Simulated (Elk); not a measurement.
## Mg2NCl: what the settings do to the optical spectrum

Settings are changed, step by step, from a base run on Mg2NCl.

Method: DFT, PBEsol, all-electron APW+lo, Dirac cores, scalar-relativistic bands, independent-particle optical response without local fields, in Elk 11.2.3 (patched build).

**1. Set-up**

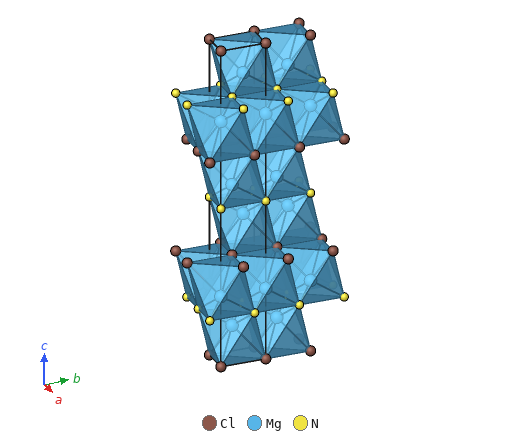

Start, viewed slightly off an axis; chlorine brown, magnesium blue, nitrogen yellow. 1×2×1 cells are drawn. This picture shows the conventional cell, with its axes. Bonds to atoms that aren't drawn are left out. Some periodic images of atoms are drawn too.

**2. Ground state**

The self-consistent density comes first; it also tells whether there is a gap, which decides the occupations and the need for a Drude term.

This step: DFT, PBEsol, all-electron APW+lo, Dirac cores, scalar-relativistic bands, ground state (Elk 11.2.3 (patched build)).

The input, elk.in:

```
tasks
  0
  120

xctype
  22

nempty
  10

lorbcnd
  .true.

rgkmax
  7.0

swidth
  0.0018375

maxscl
  100

epsengy
  1e-05

sppath
  './'

avec
  3.1382050887 1.8118435527 11.3439824624
  -3.1382050887 1.8118435527 11.3439824624
  0.0000000000 -3.6236871055 11.3439824624

atoms
  3
  'Cl.in'
  1
  0.0000000000 0.0000000000 0.0000000000   0.000 0.000 0.000
  'Mg.in'
  2
  0.7771850000 0.7771850000 0.7771850000   0.000 0.000 0.000
  0.2228150000 0.2228150000 0.2228150000   0.000 0.000 0.000
  'N.in'
  1
  0.5000000000 0.5000000000 0.5000000000   0.000 0.000 0.000

ngridk
  7 7 7

vkloff
  0.5000 0.5000 0.5000
```

The run is started by

```bash
OMP_NUM_THREADS=2 elk
```

Numbers of over 12 decimals in the logs are rounded to 6 here.

The log of the run:

```text
┌─────────────────────────┐
│ Elk code version 11.2.3 │
└─────────────────────────┘

All units are atomic (Hartree, Bohr, etc.)

┌─────────────────────────────────────────────────┐
│ Ground-state run starting from atomic densities │
└─────────────────────────────────────────────────┘

Lattice vectors :
   3.138205089       1.811843553       11.34398246
  -3.138205089       1.811843553       11.34398246
   0.000000000      -3.623687106       11.34398246

Reciprocal lattice vectors :
   1.001079459      0.5779734953      0.1846260878
[...]
interstitial                :    4.660129377
 muffin-tins (core leakage)
  species : 1 (Cl)
[...]
species : 2 (Mg)
[...]
atom 2                    :    10.56760895     ( -0.9828258563E-07)
  species : 3 (N)
   atom 1                    :    6.500796086     ( -0.7206052377E-07)
 total in muffin-tins        :    43.33987062
 total calculated charge     :    47.99921913
 total charge                :    48.00000000
 error                       :   0.7808678487E-03

┌──────────────────────────────┐
│ Self-consistent loop stopped │
└──────────────────────────────┘

Wrote STATE.OUT
[key lines of the parts left out:]
total energy                :     -915.35327011046
```

The job ended after 42 s (2 threads of Arm Neoverse V1, shared host; peak memory 0.11 GiB).

Numbers from this step:

```
total energy           : -915.4 Ha
Fermi energy           : 5.487 eV
DOS at the Fermi level : 2.01e-9 states/eV/cell
gap on the k-mesh      : 2.309 eV
direct gap on the mesh : 2.309 eV
```

There is a gap, 2.31 eV on this mesh (points off the mesh can give less), so no carriers' term is needed.

**3. Independent particles**

With the density converged, the vertical transitions are summed over the zone.

This step: DFT, PBEsol, all-electron APW+lo, Dirac cores, scalar-relativistic bands, independent-particle optical response without local fields (Elk 11.2.3 (patched build)).

Edit elk.in of step 2 so:

```diff
@@ -1,4 +1,7 @@
 tasks
-  0
-  120
+  121
+
+optcomp
+  1 1
+  3 3
 
@@ -17,9 +20,7 @@
 swidth
-  0.0018375
+  0.0073499
 
-maxscl
-  100
-
-epsengy
-  1e-05
+wplot
+  400 100 0
+  0.0 0.91873
```

The run is started by

```bash
OMP_NUM_THREADS=2 elk
```

The log of the run:

```text
┌─────────────────────────────────┐
│ Elk code version 11.2.3 started │
└─────────────────────────────────┘

Info(readinput): the functional depends on the density's gradient
 muffin-tin radial points multiplied by    2.00000
 (not where nrmtscf is given)

┌────────────────────┐
│ Current task : 121 │
└────────────────────┘

Info(dielectric):
 dielectric tensor written to EPSILON_ij.OUT
 optical conductivity written to SIGMA_ij.OUT
 for components
  i = 1, j = 1
  i = 3, j = 3

┌──────────────────┐
│ Elk code stopped │
└──────────────────┘
```

Run time: 3.9 s. Hardware: 2 threads; peak memory 0.05 GiB; 7.8 s of CPU time.

Read-outs, printed or worked out from the files:

| Quantity | Value |
| --- | --- |
| electronic dielectric constant ε∞, mean over x, y and z (by symmetry where fewer were run) | 4.811 |
| centre of weight of the strongest loss peak in the window | 19.23 eV |

The Im ε has structure finer than the step of the table below, so its rows give means over 1 eV, whole bins alone (the curve runs from 0 to 24.9 eV). Peaks (eV: height): E ∥ x 5.9: 4.69, 8.6: 6.41, 10.2: 6.14; E ∥ z 5.4: 8.98, 9.8: 5.84.

Sum at mesh points, not converged in k; values under the direct gap are tails of Lorentzian lines. Im ε against photon energy; means over each step:

```
photon energy (eV)   E ∥ x   E ∥ z
                 1  0.0545  0.0466
                 2   0.427   0.125
                 3   0.804   0.555
                 4    1.47    2.37
                 5    3.33    6.09
                 6    4.13    6.72
                 7    3.68    5.22
                 8    4.67    4.21
                 9    5.69    3.46
                10    5.20    5.28
                11    3.94    3.54
                12    3.08    2.53
                13    2.28    2.14
                14    1.51    1.05
                15   0.957   0.637
                16   0.639   0.574
                17   0.564   0.446
                18   0.406   0.395
                19   0.351   0.396
                20   0.291   0.397
                21   0.239   0.304
                22   0.235   0.282
                23   0.258   0.283
                24   0.243   0.215
```

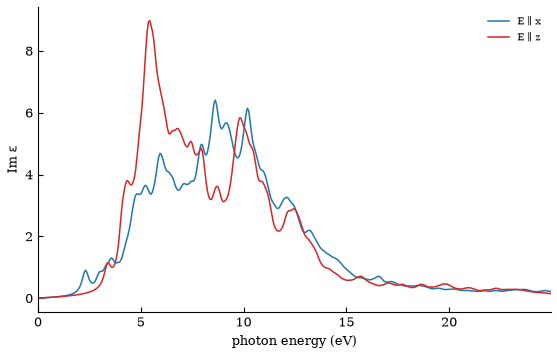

Im ε, plotted against photon energy.

**4. RPA with local fields**

The induced potential is part of this response.

This step: DFT, PBEsol, all-electron APW+lo, Dirac cores, scalar-relativistic bands, RPA, optical limit (Elk 11.2.3 (patched build)).

Edit elk.in of step 3 so:

```diff
@@ -1,3 +1,9 @@
 tasks
-  121
+  320
+
+fxctype
+  1
+
+gmaxrf
+  2
```

The run is started by

```bash
OMP_NUM_THREADS=2 elk
```

The log of the run:

```text
┌─────────────────────────────────┐
│ Elk code version 11.2.3 started │
└─────────────────────────────────┘

Info(readinput): the functional depends on the density's gradient
 muffin-tin radial points multiplied by    2.00000
 (not where nrmtscf is given)

┌────────────────────┐
│ Current task : 320 │
└────────────────────┘

Info(tddftlr):
 Dielectric tensor written to EPSILON_TDDFT_ij.OUT
 Inverse written to EPSINV_TDDFT_ij.OUT
 Macroscopic part written to EPSM_TDDFT_ij.OUT
 for components
  i = 1, j = 1
  i = 3, j = 3

 Faraday angle parameters Δδ and Δβ written to FARADAY.OUT
 MOKE Kerr angle written to KERR_TDDFT.OUT
 Magnetic linear dichroism (MLD) spectrum written to MLD.OUT

 Note that the q-vector is zero and therefore the head of the
 tensor is a 3 × 3 matrix and the wings are 3 × ngrf matrices

┌──────────────────┐
│ Elk code stopped │
└──────────────────┘
```

The job ended after 5.6 min (2 threads; peak memory 0.1 GiB; 11 min of CPU time).

Read-outs, printed or worked out from the files:

* electronic dielectric constant ε∞, mean over x, y and z (by symmetry where fewer were run): 4.393
* centre of weight of the strongest loss peak in the window: 19.07 eV

The runs together, line E ∥ x. Im ε, E ∥ x against photon energy; read off at these points:

```
photon energy (eV)  base run  RPA with local fields
               0.0         0                      -
               1.0    0.0508                 0.0488
               2.0     0.325                  0.325
               3.0     0.857                  0.863
               4.0      1.19                   1.17
               5.0      3.37                   3.24
               6.0      4.65                   4.36
               7.0      3.63                   3.30
               8.0      4.96                   4.12
               8.6      6.37                   4.71
               9.0      5.53                   3.87
              10.0      5.34                   3.48
              10.2      6.13                   4.26
              11.0      4.07                   3.42
              12.0      3.24                   2.51
              13.0      2.13                   2.18
              14.0      1.48                   1.79
              15.0     0.938                   1.27
              16.0     0.615                  0.803
              17.0     0.521                  0.692
              18.0     0.394                  0.483
              19.0     0.339                  0.441
              20.0     0.288                  0.331
              21.0     0.242                  0.288
              22.0     0.222                  0.236
              23.0     0.260                  0.259
              24.0     0.230                  0.343
```

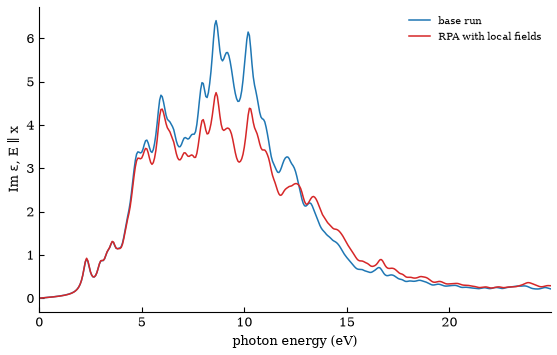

Im ε, E ∥ x, plotted against photon energy.

ε∞ goes from 4.81 to 4.39 and the centre of weight of the strongest loss peak goes from 19.2 to 19.1 eV, at 8.2 times the base run's time with the bands' step included (this step alone took 5.6 min, against 3.9 s).

**5. RPA-bootstrap kernel with scissors of 1.5 eV**

The RPA-bootstrap kernel takes its long-range strength once from the RPA dielectric constant, with no iteration.

This step: DFT, PBEsol, all-electron APW+lo, Dirac cores, scalar-relativistic bands, linear-response TDDFT with the rbo kernel, optical limit (Elk 11.2.3 (patched build)).

Edit elk.in of step 4 so:

```diff
@@ -4,3 +4,3 @@
 fxctype
-  1
+  212
 
@@ -32,2 +32,5 @@
 
+scissor
+  0.055124
+
 sppath
```

The run is started by

```bash
OMP_NUM_THREADS=2 elk
```

The log of the run:

```text
┌─────────────────────────────────┐
│ Elk code version 11.2.3 started │
└─────────────────────────────────┘

Info(readinput): the functional depends on the density's gradient
 muffin-tin radial points multiplied by    2.00000
 (not where nrmtscf is given)

┌────────────────────┐
│ Current task : 320 │
└────────────────────┘

Error(genvfxc): fxctype not defined : 212 0 0
```

The job ended after 5.6 min (2 threads; peak memory 0.11 GiB).

The run ended with an error.

The program's message: “Error(genvfxc): fxctype not defined : 212 0 0”

**6. What came out**

- electronic dielectric constant ε∞, mean over x, y and z (by symmetry where fewer were run) (independent particles): 4.81
- centre of weight of the strongest loss peak in the window, first axis: 19.2 eV

In words: ε∞ moves in “RPA with local fields” (-9 %). On the mesh the gap is 2.31 eV and the least direct gap 2.31 eV. In the base spectrum excitons and phonon-assisted transitions are missing, and so are local fields; PBEsol gaps are as a rule too small, which pulls the onset down and ε∞ up. In the base run the sum runs over mesh points 0.32 Å⁻¹ apart with no interpolation, so peaks are partly noise of the mesh and static values carry its error. The mesh is shifted off Γ, so gaps read from it can miss the band edges. Besides steps told in other documents, this task had 1 step that the program refused or didn't finish; those not told in a step above aren't shown.

[Machine, clock and banner lines and Python warnings are left out of the logs.]

[Logs are printed without paths, hosts, clocks, repeated set-up lines and the standing remarks that a program may print on its own settings, such as how far it seeks lower states.]

[Hosts, paths, dates, database ids (printed as entryN), source tags and the programs' standing remarks are cut or masked in the printed files.]
